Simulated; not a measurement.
# AlNi3: scans of the energy surface, part 3 of 4

This session takes AlNi3 and sets out to relax the cell, break the symmetry and see whether a relaxation comes back and disturb the structure and relax it again.

DFT PBE, scalar-relativistic, plane waves, PAW.

## 4. The undisturbed cell

input.yaml

```yaml
crystal:
  lattice:
    - [5.0714178562, 0.0, 0.0]
    - [-2.5357089281, 4.3919766967, 0.0]
    - [0.0, 0.0, 4.0805343505]
  atoms:
    - { symbol: Al, position: [0.6666666667, 0.3333333333, 0.25] }
    - { symbol: Al, position: [0.3333333333, 0.6666666667, 0.75] }
    - { symbol: Ni, position: [0.3292546826, 0.1646273413, 0.75], spin: -0.22 }
    - { symbol: Ni, position: [0.8353726587, 0.1646273413, 0.75], spin: -0.22 }
    - { symbol: Ni, position: [0.8353726587, 0.6707453174, 0.75], spin: -0.22 }
    - { symbol: Ni, position: [0.6707453174, 0.8353726587, 0.25], spin: -0.22 }
    - { symbol: Ni, position: [0.1646273413, 0.8353726587, 0.25], spin: -0.22 }
    - { symbol: Ni, position: [0.1646273413, 0.3292546826, 0.25], spin: -0.22 }
basis:
  ecutwfc: 420
kpoints:
  mp_grid: { grid: [12, 12, 8] }
hamiltonian:
  xc: pbe
scf:
  occupations: { method: gaussian, width: 0.15 }
output:
  forces: true
  stress: true
  eigenvalues: true
  populations: true
  write_density: true
  write_potential: true
  elf: true
  volumetric_format: npy
magnetization:
  spin_polarized: true
```

The run is started by

```
$ dft run input.yaml --threads 2 --pin off --max-ram 5120MiB --backend cpu --events-out ev --progress --plain --runs-dir out
```

Standard output:

```text
Warning: RAYON_NUM_THREADS=2 ignored (pool sized by the plan → 2); use --threads N
Engine: dft, x86_64-unknown-linux-gnu
Pseudopotentials: kind: paw
Pseudopotential: Al, paw, valence charge 3, recommended cutoff 420 eV (normal), Al.paw
Pseudopotential: Ni, paw, valence charge 18, recommended cutoff 420 eV (normal), Ni.paw
Functional definition: PBE
  parameter kappa = 0.804
  parameter beta = 0.06672455060314922
  exchange = pbe_x(kappa = kappa, mu = beta*pi^2/3)
  correlation = pbe_c(beta = beta)
Crystal: 8 atoms, lattice volume = 90.888 Å³
Basis set: ecut = 420 eV, 1795 PW (Γ), exchange–correlation on 72×72×60 points (8 copies of the dense FFT grid, shifted against one another)
Bands: 70, of which v1, the nominal top of the filled ones, is band 57 counted from 1 (56 counted from 0)
Symmetry: 24 space group operations
Space group: P63/mmc (ITA 194), of the structure as read, at distance tolerance 4.5e-5 Å
Magnetic group: BNS 194.263 (UNI 1493), of the structure as read, at distance tolerance 4.5e-5 Å
k-points: 95 of 1152
Non-local potential: Al, projectors of the file, l = 0: 2, l = 1: 2, l = 2: 1
Non-local potential: Ni, projectors of the file, l = 0: 3, l = 1: 2, l = 2: 3, l = 3: 1
PAW form: soft (Blöchl's): semilocal exchange-correlation on the pseudo side does not see the compensation charge
PAW one-centre angular grid: Al, 110 points (default); XC on 64 Gauss nodes
PAW one-centre angular grid: Ni, 590 points (default); XC on 64 Gauss nodes
Initial density: superposition of atomic densities (chi_scale 0.1, normalization cell)
Starting moments: Σ|m| = 1.32 μB on 6 of 8 sites
Initial wavefunctions: pseudopotential atomic-orbital guess
Functional: x = pbe(κ = 0.804, μ = 0.2195149727645171), c = pbe(β = 0.06672455060314922)
iter 1 solved again at ethr=2.30e-3 eV; its pass at ethr=3.10e-3 eV (dr2=2.62e0 eV) is discarded
SCF iter   1: F=—  HF=-36110.277604 eV  |F-HF|=—  |Δ(HF+E_count)|=         —  Δρ=4.88e-2 (↑4.88e-2 ↓2.35e-2)  dr2=2.64e0  dr2_m=1.57e-1  M=-1.604 μB ∫|m|=1.799 μB  β_m=0.30  ethr=2.30e-3  ⟨swp⟩=1.7  Hψ=59654  notcnv=0
Mixer restart at iter 1: flushing history
preconditioner: auto → Kerker (q_TF=auto, 2.833 Å⁻¹)  [metal: Δε(μ)=0.002 eV  Ē_g=6.841 eV  σ=0.150 eV  W_gap=0.01  n_scr=26 (ndim 8)  ℏωp=31.6 eV  f_vac=0.000  D(μ)=8.38/eV (n_scr^D=94)]
spin=Collinear: Kerker preconditioning applied to the charge; magnetization (m = ρ↑ − ρ↓) channel mixes plain (no charge-response kernel on spin).
SCF iter   2: F=—  HF=-36110.330208 eV  |F-HF|=—  |Δ(HF+E_count)|=   5.26e-2  Δρ=2.21e-2 (↑1.63e-2 ↓2.21e-2)  dr2=7.92e-1  dr2_m=4.58e-2  M=-1.463 μB ∫|m|=1.694 μB  β_m=0.29  ethr=2.30e-3  ⟨swp⟩=2.0  Hψ=20792  notcnv=0
SCF iter   3: F=—  HF=-36112.380539 eV  |F-HF|=—  |Δ(HF+E_count)|=    2.05e0  Δρ=1.81e-2 (↑1.45e-2 ↓1.81e-2)  dr2=7.82e-1  dr2_m=1.58e-2  M=-1.384 μB ∫|m|=1.633 μB  β_m=0.40  ethr=6.95e-4  ⟨swp⟩=2.0  Hψ=16660  notcnv=0  defer=948
SCF iter   4: F=—  HF=-36115.194712 eV  |F-HF|=—  |Δ(HF+E_count)|=    2.81e0  Δρ=1.69e-2 (↑1.69e-2 ↓1.53e-2)  dr2=9.04e-1  dr2_m=1.68e-3  M=-1.201 μB ∫|m|=1.466 μB  β_m=0.38  ethr=6.86e-4  ⟨swp⟩=2.8  Hψ=20646  notcnv=0  defer=948
SCF iter   5: F=—  HF=-36116.180212 eV  |F-HF|=—  |Δ(HF+E_count)|=   9.85e-1  Δρ=6.37e-3 (↑6.37e-3 ↓4.67e-3)  dr2=1.31e-1  dr2_m=3.08e-3  M=-1.142 μB ∫|m|=1.394 μB  β_m=0.81  ethr=6.86e-4  ⟨swp⟩=2.0  Hψ=21203  notcnv=0  defer=1006
SCF iter   6: F=—  HF=-36116.722366 eV  |F-HF|=—  |Δ(HF+E_count)|=   5.42e-1  Δρ=3.98e-3 (↑3.98e-3 ↓3.89e-3)  dr2=3.02e-2  dr2_m=2.99e-5  M=-0.977 μB ∫|m|=1.227 μB  β_m=0.91  ethr=1.15e-4  ⟨swp⟩=2.0  Hψ=21034  notcnv=0  defer=1006
SCF iter   7: F=—  HF=-36116.736440 eV  |F-HF|=—  |Δ(HF+E_count)|=   1.41e-2  Δρ=6.96e-4 (↑5.77e-4 ↓6.96e-4)  dr2=1.11e-3  dr2_m=5.46e-6  M=-0.993 μB ∫|m|=1.242 μB  β_m=0.95  ethr=2.65e-5  ⟨swp⟩=2.0  Hψ=20092  notcnv=0  defer=986
SCF iter   8: F=—  HF=-36116.736892 eV  |F-HF|=—  |Δ(HF+E_count)|=   4.52e-4  Δρ=5.97e-4 (↑5.97e-4 ↓5.07e-4)  dr2=8.08e-4  dr2_m=2.16e-6  M=-0.992 μB ∫|m|=1.240 μB  β_m=0.96  ethr=9.71e-7  ⟨swp⟩=1.8  Hψ=15517  notcnv=0  defer=986
SCF iter   9: F=—  HF=-36116.736971 eV  |F-HF|=—  |Δ(HF+E_count)|=   7.91e-5  Δρ=5.72e-5 (↑5.72e-5 ↓5.23e-5)  dr2=7.48e-6  dr2_m=2.00e-8  M=-0.993 μB ∫|m|=1.241 μB  β_m=0.98  ethr=7.09e-7  ⟨swp⟩=2.0  Hψ=18157  notcnv=0  defer=986
SCF iter  10: F=—  HF=-36116.736968 eV  |F-HF|=—  |Δ(HF+E_count)|=   2.27e-6  Δρ=4.02e-5 (↑4.02e-5 ↓1.33e-5)  dr2=1.76e-6  dr2_m=1.66e-7  M=-0.993 μB ∫|m|=1.240 μB  β_m=0.99  ethr=6.57e-9  ⟨swp⟩=2.0  Hψ=19964  notcnv=0  defer=986
SCF iter  11: F=—  HF=-36116.736969 eV  |F-HF|=—  |Δ(HF+E_count)|=   3.59e-7  Δρ=3.29e-5 (↑3.29e-5 ↓1.36e-5)  dr2=1.34e-6  dr2_m=8.33e-8  M=-0.992 μB ∫|m|=1.240 μB  β_m=0.99  ethr=1.55e-9  ⟨swp⟩=1.1  Hψ=13327  notcnv=0  defer=986
SCF iter  12: F=—  HF=-36116.736969 eV  |F-HF|=—  |Δ(HF+E_count)|=   1.61e-7  Δρ=2.11e-6 (↑2.11e-6 ↓5.57e-7)  dr2=3.45e-9  dr2_m=8.60e-10  M=-0.992 μB ∫|m|=1.240 μB  β_m=0.98  ethr=1.17e-9  ⟨swp⟩=2.0  Hψ=17254  notcnv=0  defer=986
SCF iter  13: F=-36116.736969 eV  HF=-36116.736969 eV  |F-HF|=6.18e-9  |Δ(HF+E_count)|=  9.60e-10  Δρ=2.14e-6 (↑2.14e-6 ↓1.26e-6)  dr2=7.41e-9  dr2_m=1.71e-10  M=-0.992 μB ∫|m|=1.240 μB  ethr=3.03e-12  ⟨swp⟩=11.1  Hψ=87193  notcnv=0
SCF 1 converged in 13 iterations: F = -36116.736969 eV  dr2 = 7.41e-9
SCF converged after 13 iterations
Magnetization: -0.9922 μB (56.5039 up, 57.4961 down)
Absolute magnetization: 1.2407 μB (∫|ρ↑−ρ↓|, with the PAW one-centre terms)
Spin contamination: 0.0148 ħ² per cell (⟨S²⟩ above its minimum at these occupations)
Per-site moments (μB) at R_I (Å): [(0.011634015206486185, 1.0401818965219343), (0.011634015206486355, 1.0401818965219345), (-0.18388725170611736, 1.0315662822317413), (-0.1838872517061175, 1.0315662822317413), (-0.18388725170611755, 1.0315662822317413), (-0.18388725170611733, 1.0315662822317413), (-0.18388725170611708, 1.0315662822317413), (-0.18388725170611778, 1.0315662822317413)]
Free energy (F): -36116.736969 eV
Harris-Foulkes:  -36116.736969 eV  (|F-HF|=6.18e-9)
Internal energy: -36116.642326 eV  (E = F + TS)
E sigma→0 (E₀):  -36116.689647 eV
Entropy (-TS):   -0.094643 eV (-11.830 meV/atom)
Fermi energy:    15.737950 eV
--- Per-component energies (eV) ---
  E_band       = -1876.888260
  E_kinetic    = 1753.092337
  E_local      = -24251.084108  (includes V_loc(G=0)·N_el)
  E_nonlocal   = 3838.286651
  E_hartree    = 10337.792709
  E_xc         = -592.321350
  E_vxc        = -719.383451  (∫ρ·V_xc dr)
  E_paw        = -10720.699989  (= ΣΔE_a)
  E_vpaw       = -3173.370719  (= ΣTr[D̂ρ^β])
  E_aug_tail   = 0.003190  (compensation charges beyond the density's cutoff)
  E_ewald      = -16481.711767
  E_smearing   = -0.094643  (= −TS)
  E_closure    = -0.000000  (closes the sum)
  Σ components = -36116.736969   (vs F -36116.736969, Δ=0.00e0)
--- Forces (eV/Å), atoms counted from 1 ---
  atom   1  Al     0.00000000    -0.00000000     0.00000000
  atom   2  Al    -0.00000000     0.00000000     0.00000000
  atom   3  Ni     0.00468810     0.00270668     0.00000000
  atom   4  Ni    -0.00468810     0.00270668     0.00000000
  atom   5  Ni     0.00000000    -0.00541335     0.00000000
  atom   6  Ni    -0.00468810    -0.00270668     0.00000000
  atom   7  Ni     0.00468810    -0.00270668     0.00000000
  atom   8  Ni    -0.00000000     0.00541335     0.00000000
  max |Σ_I F_I| component: 5.78e-18 eV/Å
--- Stress (GPa, compression-positive) ---
        0.042281       0.000000       0.000000
        0.000000       0.042281       0.000000
        0.000000       0.000000      -0.004713
  P = ⅓ Tr σ = 0.0266 GPa (0.266 kbar)
--- Band table (eV; the first three rows and the last of 190) ---
  k-point 0 ↑: bands = ["-87.1023", "-87.0835", "-87.0835", "-87.0810", "-87.0730", "-87.0730", "-47.5755", "-47.5563", "-47.5368", "-47.5368", "-47.5259", "-47.5259", "-47.5247", "-47.5233", "-47.5233", "-47.4963", "-47.4567", "-47.4567", "-47.4467", "-47.4339", "-47.4178", "-47.4178", "-47.4166", "-47.4166", "5.7356", "10.3244", "11.7982", "11.7982", "11.9992", "12.0359", "12.1126", "12.3115", "12.3115", "12.6829", "12.6829", "12.9379", "12.9379", "13.6697", "13.6815", "13.8688", "13.9813", "13.9813", "14.1921", "14.1921", "14.2852", "14.7460", "14.7460", "14.8531", "14.8531", "15.0645", "15.0645", "15.0946", "15.0946", "15.5060", "15.7567", "15.8679", "15.8909", "16.5703", "16.5703", "16.7580", "17.7456", "17.7456", "19.5853", "22.0641", "23.1866", "23.1866", "23.3175", "23.3175", "24.6126", "24.6485"]
  k-point 1 ↑: bands = ["-87.1015", "-87.0831", "-87.0831", "-87.0818", "-87.0734", "-87.0734", "-47.5727", "-47.5561", "-47.5481", "-47.5481", "-47.5280", "-47.5280", "-47.5234", "-47.5113", "-47.5113", "-47.4944", "-47.4551", "-47.4551", "-47.4486", "-47.4383", "-47.4179", "-47.4179", "-47.4167", "-47.4167", "5.8809", "10.2296", "11.8037", "11.8546", "11.8546", "12.0007", "12.1457", "12.2888", "12.2888", "12.7233", "12.7233", "12.9809", "12.9809", "13.3459", "13.9306", "13.9959", "14.1363", "14.1363", "14.1680", "14.1680", "14.1751", "14.7230", "14.7230", "14.7751", "14.7751", "15.0972", "15.0972", "15.1165", "15.1165", "15.4367", "15.7263", "15.8082", "15.8867", "16.4577", "16.4577", "16.7777", "17.6628", "17.6628", "20.3437", "21.5923", "22.2806", "22.2806", "22.5869", "22.5869", "23.6957", "25.6762"]
  k-point 2 ↑: bands = ["-87.0992", "-87.0841", "-87.0820", "-87.0820", "-87.0746", "-87.0746", "-47.5660", "-47.5583", "-47.5583", "-47.5557", "-47.5389", "-47.5389", "-47.5182", "-47.4918", "-47.4918", "-47.4890", "-47.4540", "-47.4528", "-47.4528", "-47.4507", "-47.4181", "-47.4181", "-47.4173", "-47.4173", "6.3110", "9.8225", "11.3353", "11.7299", "11.9816", "11.9816", "12.2395", "12.2395", "12.5036", "12.8493", "12.8493", "13.1157", "13.1157", "13.2159", "13.6585", "14.1109", "14.1259", "14.1259", "14.5276", "14.5276", "14.5882", "14.6579", "14.6579", "14.6640", "14.6640", "15.1170", "15.1170", "15.1637", "15.1637", "15.3693", "15.4934", "15.7960", "15.8743", "16.1380", "16.1380", "16.7296", "17.3796", "17.3796", "20.8493", "21.2249", "21.2249", "21.5195", "21.5195", "21.8278", "22.7280", "27.0582"]
  k-point 94 ↓: bands = ["-87.3161", "-87.3161", "-87.3140", "-87.3140", "-87.3084", "-87.3084", "-47.7726", "-47.7726", "-47.7660", "-47.7660", "-47.7541", "-47.7541", "-47.7119", "-47.7119", "-47.7014", "-47.7014", "-47.6887", "-47.6887", "-47.6860", "-47.6860", "-47.6719", "-47.6719", "-47.6583", "-47.6583", "9.5801", "9.5801", "10.1488", "10.1488", "10.9154", "10.9154", "12.4912", "12.4912", "12.9429", "12.9429", "13.0191", "13.0191", "13.0923", "13.0923", "13.2627", "13.2627", "13.6457", "13.6457", "13.9703", "13.9703", "14.0262", "14.0262", "14.5139", "14.5139", "14.5185", "14.5185", "14.9870", "14.9870", "15.0103", "15.0103", "15.2653", "15.2653", "15.3958", "15.3958", "15.6039", "15.6039", "19.1881", "19.1881", "20.6309", "20.6309", "22.0993", "22.0993", "25.9881", "25.9881", "26.4800", "26.4800"]
--- Löwdin populations: 8 sites ---
  site symbol       q [e]    m [muB]
     0     Al      3.6409     0.0317
     1     Al      3.6409     0.0317
     2     Ni     17.6115    -0.1822
     3     Ni     17.6115    -0.1822
     4     Ni     17.6115    -0.1822
     5     Ni     17.6115    -0.1822
     6     Ni     17.6115    -0.1822
     7     Ni     17.6115    -0.1822
  spilling = 0.009203 (of n_electrons = 114.000000)
```

It took 63 s on 2 threads of Intel Xeon Platinum 8259CL at 2.50GHz (Skylake/Cascade Lake), shared host; peak memory 1.1 GiB.

Site by site:

| atom | moment in the atom's sphere (μB) | Löwdin electrons |
| --- | --- | --- |
| Al1 | 0.01 | 3.64 |
| Al2 | 0.01 | 3.64 |
| Ni3 | -0.18 | 17.61 |
| Ni4 | -0.18 | 17.61 |
| Ni5 | -0.18 | 17.61 |
| Ni6 | -0.18 | 17.61 |
| Ni7 | -0.18 | 17.61 |
| Ni8 | -0.18 | 17.61 |

The Löwdin counts miss 1.05 of the 114 electrons, which the atomic orbitals do not span, so they are no charges.

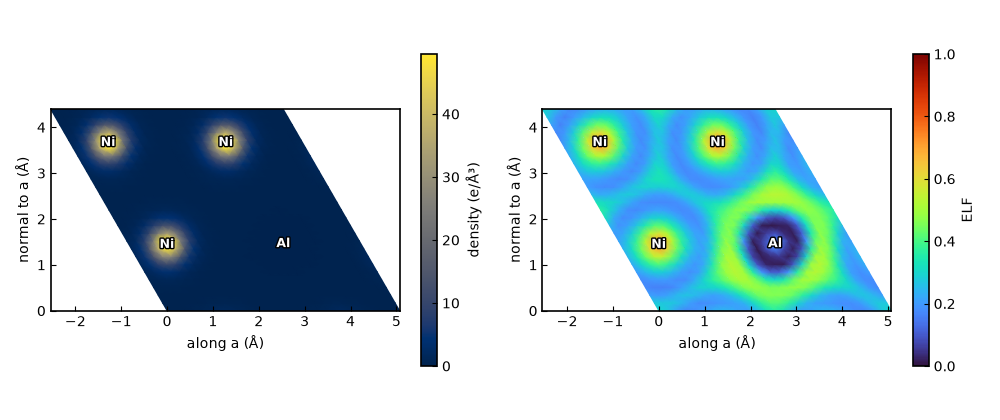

Density (left) and ELF (right) in a lattice plane of the grid's cell (edges 5.07 and 5.07 Å, at 0.250 of the third edge), which holds Al and Ni. Only atoms in the plane are labelled. Both are smooth fields of the valence electrons: close to the nuclei they are not physical.

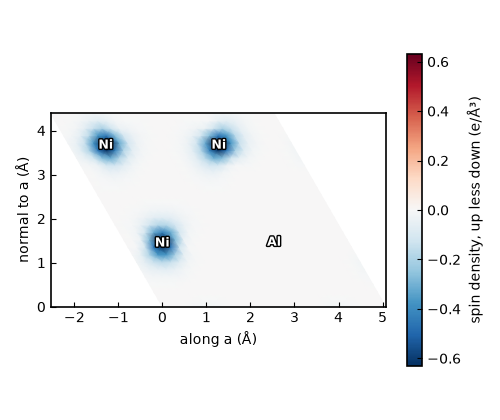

Spin density in a lattice plane of the grid's cell (edges 5.07 and 5.07 Å, at 0.250 of the third edge), which holds Al and Ni.

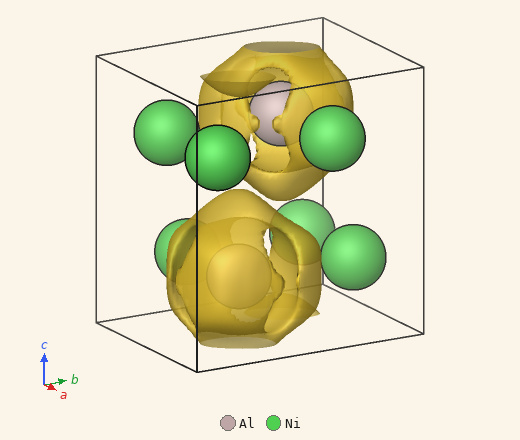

Surface of ELF = 0.47, drawn in one cell.

Maxima of ELF outside the ion cores: 0.54 beside Al, off the lines to its neighbours, 1.0 Å from Al; 0.53 in the shell around Al, 1.1 Å from Al.

Reference values: F = -36116.7370 eV; pressure 0.03 GPa; largest force 0.005 eV/Å; gap on the mesh none (metal).

[end of part 3 of 4]
